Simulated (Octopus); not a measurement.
System: Si₂Ru, space group Fm-3m (No. 225).

Structure:
```
Ru Si
1.0
     0.00000    2.84129    2.84129
     2.84129    0.00000    2.84129
     2.84129    2.84129    0.00000
Ru Si
1 2
Direct
  0.00000 0.00000 0.00000
  0.75000 0.75000 0.75000
  0.25000 0.25000 0.25000
```

How it was computed, with Octopus 16.4: DFT on a real-space grid with pseudopotentials, no spin polarisation; energies at scaled volumes of the given cell, shape and fractions fixed, counted from the fit's minimum, third-order Birch-Murnaghan fit. Level: PBEsol.

- k mesh: 8×8×8
- occupations: Fermi–Dirac
- smearing width: 0.05 eV
- potentials: pseudodojo_pbesol
- program settings: grid points 31,31,31

Describe the result: the energy against volume. The volume takes the values 14.37, 14.68, 14.99, 15.29, 15.60, 15.90, 16.21 Å³/atom.

A third-order Birch–Murnaghan fit gives V0 = 14.85 Å³/atom, B0 = 194 GPa. The energy is 10.04 meV/atom at volume 14.37 Å³/atom and 60.39 meV/atom at 16.21 Å³/atom; the lowest computed point is at volume 14.99 Å³/atom (0.65 meV/atom).

| volume (Å³/atom) | energy (meV/atom) |
| --- | --- |
| 14.37 | 10.04 |
| 14.68 | 1.27 |
| 14.99 | 0.65 |
| 15.29 | 7.44 |
| 15.60 | 20.10 |
| 15.90 | 38.09 |
| 16.21 | 60.39 |

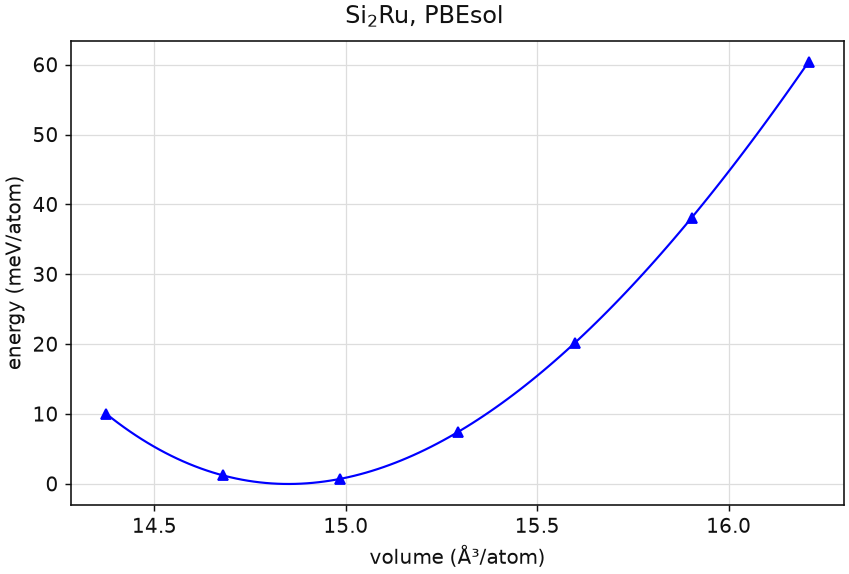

Cost: 8 timed runs behind this (PBEsol equation of state; inputs of 3 atoms) took 7.6 to 56 min of wall time each (median 7.9 min), on one thread of Arm Neoverse V1. The hosts were shared with other jobs.
